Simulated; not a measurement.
# C3H3AlF2O2: one molecule under many settings, part 2 of 2

Gaussian basis; the settings change from run to run. Earlier steps stand in the parts before.

## Step 9: SVWN5/def2-TZVP

Options: charge +1, multiplicity 2.

Input file in.yaml:

```yaml
crystal:
  periodic: [false, false, false]
  atoms:
    - {symbol: F, position_ang: [-0.735754, -1.987452, 2.043181]}
    - {symbol: Al, position_ang: [0.414215, -1.059488, 1.319319]}
    - {symbol: F, position_ang: [1.963573, -1.147408, 1.866639]}
    - {symbol: O, position_ang: [-0.124918, 0.668488, 1.285238]}
    - {symbol: C, position_ang: [-0.392631, 1.330106, 0.236686]}
    - {symbol: C, position_ang: [-0.323392, 0.847848, -1.063807]}
    - {symbol: C, position_ang: [0.061149, -0.458675, -1.335417]}
    - {symbol: O, position_ang: [0.381967, -1.329344, -0.470615]}
    - {symbol: H, position_ang: [-0.702283, 2.366137, 0.399273]}
    - {symbol: H, position_ang: [-0.575698, 1.504492, -1.883781]}
    - {symbol: H, position_ang: [0.099072, -0.791804, -2.376216]}
basis:
  gaussian: {orbitals: def2-TZVP}
total_charge: 1
magnetization: {spin_polarized: true, initial_magnetization: 1}
hamiltonian: {xc: {name: SVWN5}}
output: {forces: true}
```

Started as:

```
$ dft run in.yaml --threads 4 --pin off --events-out ev --progress --plain --max-ram 11315MiB
```

Standard output:

```text
Functional definition: SVWN5
  name "SVWN5"
  cite "Dirac, Proc. Camb. Phil. Soc. 26, 376 (1930) doi:10.1017/S0305004100016108"
  cite "Slater, Phys. Rev. 81, 385 (1951) doi:10.1103/PhysRev.81.385"
  cite "Vosko, Wilk & Nusair, Can. J. Phys. 58, 1200 (1980) doi:10.1139/p80-159"
  exchange = slater_x
  correlation = vwn5_c
1545 factors; their error is unknown
mean field evaluation 1: about -19145.9485 eV, gradient 8.0e1 eV
mean field evaluation 2: about -18998.3322 eV, gradient 2.0e2 eV
mean field evaluation 4: about -19164.6532 eV, gradient 2.0e1 eV
mean field evaluation 8: about -19166.1844 eV, gradient 9.6e-1 eV
mean field evaluation 16: about -19166.1557 eV, gradient 2.9e-2 eV
mean field evaluation 32: about -19166.1557 eV, gradient 1.2e-4 eV
mean field evaluation 64: about -19165.6399 eV, gradient 3.4e-1 eV
mean field -19166.15565445 eV, -704.3432290140 hartree, gradient 6.4e-6 eV, S^2 0.752771; 8 other end points of the search recorded, 0 dependent functions left out
the calculation of the forces begins
reference -19166.15569817 eV, -704.3432306207 hartree; 34, 33 occupied and 238, 239 virtual orbitals, 1545 factors
Total energy: -19166.15569817 eV, -704.3432306207 hartree
Atom 0 at    -0.735754    -1.987452     2.043181 Å, force     0.116153     0.344726    -0.358654 eV/Å
Atom 1 at     0.414215    -1.059488     1.319319 Å, force     0.353122    -0.910986     1.138473 eV/Å
Atom 2 at     1.963573    -1.147408     1.866639 Å, force    -0.333310     0.205443    -0.330024 eV/Å
Atom 3 at    -0.124918     0.668488     1.285238 Å, force    -0.148138     0.288514    -1.033613 eV/Å
Atom 4 at    -0.392631     1.330106     0.236686 Å, force    -0.033091     0.484706     1.935330 eV/Å
Atom 5 at    -0.323392     0.847848    -1.063807 Å, force    -0.002293     0.006137    -0.007593 eV/Å
Atom 6 at     0.061149    -0.458675    -1.335417 Å, force     0.574001    -1.903981    -0.164290 eV/Å
Atom 7 at     0.381967    -1.329344    -0.470615 Å, force    -0.309232     0.922520    -0.476351 eV/Å
Atom 8 at    -0.702283     2.366137     0.399273 Å, force    -0.110702     0.373880     0.082562 eV/Å
Atom 9 at    -0.575698     1.504492    -1.883781 Å, force    -0.126507     0.331996    -0.414271 eV/Å
Atom 10 at     0.099072    -0.791804    -2.376216 Å, force     0.019999    -0.142954    -0.371570 eV/Å
Dipole moment:    -0.465033     1.198412    -1.497814 e Å
```

It took 9 s on 4 threads of Arm Neoverse V2, shared host; peak memory 0.61 GiB.

Largest force 1.995 eV/Å, ⟨S²⟩ 0.753.

## Step 10: B3LYP5/def2-SVPD

Options: unrestricted orbitals, the search for lower states set to off.

Edit in.yaml of step 9 so:

```diff
@@ -15,6 +15,6 @@
 basis:
-  gaussian: {orbitals: def2-TZVP}
-total_charge: 1
-magnetization: {spin_polarized: true, initial_magnetization: 1}
-hamiltonian: {xc: {name: SVWN5}}
+  gaussian: {orbitals: def2-SVPD}
+magnetization: {spin_polarized: true, initial_magnetization: 0}
+hamiltonian: {xc: {name: B3LYP5}}
+scf: {lower_state_search: off}
 output: {forces: true}
```

Same command.

Standard output:

```text
Functional definition: B3LYP5
  name "B3LYP5"
  cite "Stephens, Devlin, Chabalowski & Frisch, J. Phys. Chem. 98, 11623 (1994) doi:10.1021/j100096a001"
  cite "Becke, Phys. Rev. A 38, 3098 (1988) doi:10.1103/PhysRevA.38.3098"
  cite "Lee, Yang & Parr, Phys. Rev. B 37, 785 (1988) doi:10.1103/PhysRevB.37.785"
  cite "Vosko, Wilk & Nusair, Can. J. Phys. 58, 1200 (1980) doi:10.1139/p80-159"
  parameter a0 = 0.2
  parameter ax = 0.72
  parameter ac = 0.81
  exchange = (1 - a0 - ax)*slater_x + ax*b88_x + a0*exact_x
  correlation = (1 - ac)*vwn5_c + ac*lyp_c
these checks for a lower state are left out or cut short: stability, starts, cluster_reference, orbital_swaps, neighbouring_geometries, increment
1677 factors; their error is unknown
mean field evaluation 1: about -19262.9309 eV, gradient 5.6e1 eV
mean field evaluation 2: about -19246.4717 eV, gradient 9.1e1 eV
mean field evaluation 4: about -19273.7179 eV, gradient 4.2e0 eV
mean field evaluation 8: about -19273.7890 eV, gradient 3.0e-1 eV
mean field evaluation 16: about -19273.8276 eV, gradient 2.0e-4 eV
mean field -19273.82755505 eV, -708.3000983786 hartree, gradient 7.8e-6 eV, S^2 0.000000; 0 other end points of the search recorded, 0 dependent functions left out
the calculation of the forces begins
reference -19273.82785375 eV, -708.3001093555 hartree; 34, 34 occupied and 166, 166 virtual orbitals, 1677 factors
Total energy: -19273.82785375 eV, -708.3001093555 hartree
Atom 0 at    -0.735754    -1.987452     2.043181 Å, force    -0.663687    -0.541967     0.425079 eV/Å
Atom 1 at     0.414215    -1.059488     1.319319 Å, force    -0.066512     0.165968    -0.208045 eV/Å
Atom 2 at     1.963573    -1.147408     1.866639 Å, force     0.897969    -0.056145     0.323098 eV/Å
Atom 3 at    -0.124918     0.668488     1.285238 Å, force     0.022767     0.000342     0.368972 eV/Å
Atom 4 at    -0.392631     1.330106     0.236686 Å, force    -0.123147     0.399766     0.020065 eV/Å
Atom 5 at    -0.323392     0.847848    -1.063807 Å, force    -0.039262     0.102238    -0.127609 eV/Å
Atom 6 at     0.061149    -0.458675    -1.335417 Å, force     0.002569    -0.088224    -0.409331 eV/Å
Atom 7 at     0.381967    -1.329344    -0.470615 Å, force     0.110402    -0.346958     0.063859 eV/Å
Atom 8 at    -0.702283     2.366137     0.399273 Å, force    -0.074084     0.245110     0.021640 eV/Å
Atom 9 at    -0.575698     1.504492    -1.883781 Å, force    -0.070399     0.183060    -0.228611 eV/Å
Atom 10 at     0.099072    -0.791804    -2.376216 Å, force     0.003384    -0.063189    -0.249117 eV/Å
Dipole moment:    -0.311847     0.802874    -1.003543 e Å
Checks for a lower state left out: stability, starts, cluster_reference, orbital_swaps, neighbouring_geometries, increment
```

Run time: 4.9 s. Hardware: 4 threads of Arm Neoverse V2, shared host; peak memory 0.76 GiB.

Largest force 0.957 eV/Å, dipole 6.35 D, ⟨S²⟩ 0.000.

## Step 11: The runs in one table

| level | charge | multiplicity | geometry | functions | energy (eV) | time |
| --- | --- | --- | --- | --- | --- | --- |
| RPA/def2-TZVP | 0 | 1 | shaken | 272 | -19262.069 | 6.5 s |
| B3LYP5/cc-pVDZ | 0 | 1 | shaken | 131 | -19284.243 | 1.1 s |
| PBE0/def2-mTZVPP | -1 | 2 | relaxed | 190 | -19280.610 | 6 s |
| r2SCAN/aug-cc-pVDZ | 0 | 1 | shaken | 215 | -19279.280 | 6 s |
| BLYP/pcseg-2 | 0 | 1 | relaxed, point charge | 286 | -19295.160 | 26 s |
| PBE-QIDH/def2-SVP | 1 | 2 | relaxed | 131 | -19244.945 | 4.2 s |
| wB97X/aug-pcseg-2 | -1 | 2 | relaxed, point charge | 441 | -19296.388 | 99 s |
| SVWN5/def2-TZVP | 1 | 2 | relaxed | 272 | -19166.156 | 9 s |
| B3LYP5/def2-SVPD | 0 | 1 | relaxed | 200 | -19273.828 | 4.9 s |

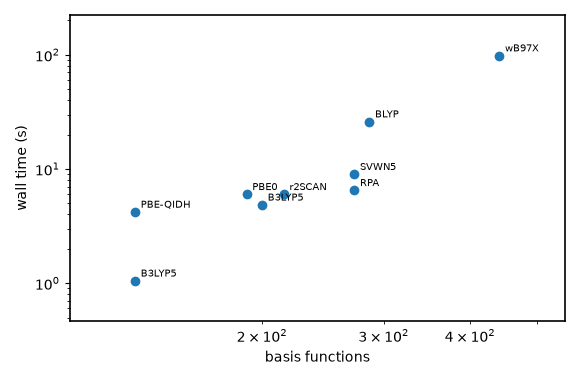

Wall time against the number of basis functions (shared host).

## Step 12: Summary of results

What follows sums up all 2 parts.

```
quantity                    value
    runs                        9
quickest    B3LYP5/cc-pVDZ, 1.1 s
 slowest  wB97X/aug-pcseg-2, 99 s
```

What this shows: The runs differ in state or geometry as well as level, so their energies can't be set against each other. wB97X/aug-pcseg-2 took 94 times as long as B3LYP5/cc-pVDZ. The jobs differ in tasks and options as well as level. At the PBE0-D4/def2-TZVP geometry and in the same state, the sound runs without point charges leave forces up to 0.96 eV/Å (B3LYP5/def2-SVPD).
